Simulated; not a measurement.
# H₃O (doublet): inputs that go wrong at distance H1–H2 along a hydrogen transfer = 1.034 Å

1 input is run for H₃O (doublet) as typed; the log has to tell whether the result can be used and what must change.

Program: an electronic-structure code, Gaussian basis. Level of theory: the settings change from run to run. These are calculated values, not measurements.

### Step 1. The system

The geometry derives from fragments relaxed apart (PBE0/def2-TZVP) and kept rigid, so it is no stationary point. A hydrogen atom is moved between rigid fragments.

4 atoms, charge 0, spin multiplicity 2.

Atoms are counted from 1 here; the program's logs count them from 0.

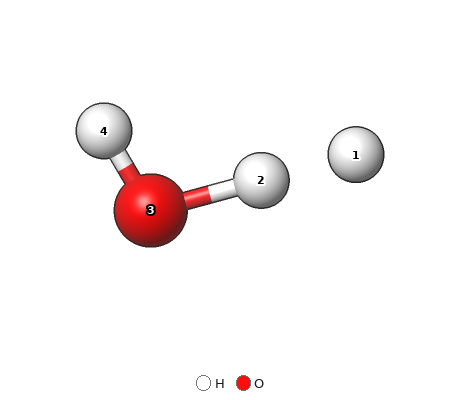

The structure; hydrogen white, oxygen red; atoms are numbered from 1 in the order of the file.

Geometry (Å):

```
H    -2.0717    0.0498    0.0000
H    -1.0377    0.0498    0.0000
O     0.1693    0.0498    0.0000
H     0.4212   -0.8901    0.0000
```

### Step 2. Try 1

in.yaml reads:

```yaml
crystal:
  periodic: [false, false, false]
  atoms:
    - {symbol: H, position_ang: [-2.071653, 0.049803, 0.000000]}
    - {symbol: H, position_ang: [-1.037653, 0.049803, 0.000000]}
    - {symbol: O, position_ang: [0.169347, 0.049803, 0.000000]}
    - {symbol: H, position_ang: [0.421206, -0.890147, 0.000000]}
basis:
  gaussian: {orbitals: 6-31G}
magnetization: {spin_polarized: false, initial_magnetization: 1}
correlation: {active_space: {window: {electrons: 4, orbitals: 3}}}
scf: {lower_state_search: off}
```

Started as:

```bash
$ dft run in.yaml --threads 1 --pin off --events-out ev --progress --plain --max-ram 2393MiB
```

Log:

```text
Functional definition: HF
  name "HF"
  cite "Fock, Z. Phys. 61, 126 (1930) doi:10.1007/BF01340294"
  parent pbe
  exchange = exact_x
  correlation = 0
these checks for a lower state are left out or cut short: stability, starts, cluster_reference, orbital_swaps, neighbouring_geometries, increment
171 factors; integrals over basis functions are off by at most 6.8e-4 eV
mean field evaluation 1: about -2077.7598 eV, gradient 2.7e1 eV
mean field evaluation 2: about -2077.7612 eV, gradient 2.7e1 eV
mean field evaluation 4: about -2079.6707 eV, gradient 1.5e0 eV
mean field evaluation 8: about -2079.6912 eV, gradient 2.6e-1 eV
mean field -2079.69611662 eV, -76.4274226171 hartree, gradient 6.0e-6 eV, S^2 0.750000; 0 other end points of the search recorded, 0 dependent functions left out
reference -2079.69611662 eV, -76.4274226171 hartree; 6, 5 occupied and 9, 10 virtual orbitals, 171 factors
Error: 4 electrons in 3 orbitals form no window around the highest filled level of the reference
```

Wall time 0.06 s (1 thread of Arm Neoverse V1, shared host).

What is wrong: The run stopped with an error. The active window can't be built from these electrons and orbitals. Fix: choose counts that fit the spin, the electrons and the basis.

### Step 3. Summary

```tsv
try	level	ended	cause	time
1	CASSCF(4,3)/6-31G	stopped by an error	the active window can't be built from these electrons and orbitals	0.06 s
```

1 stopped by an error.
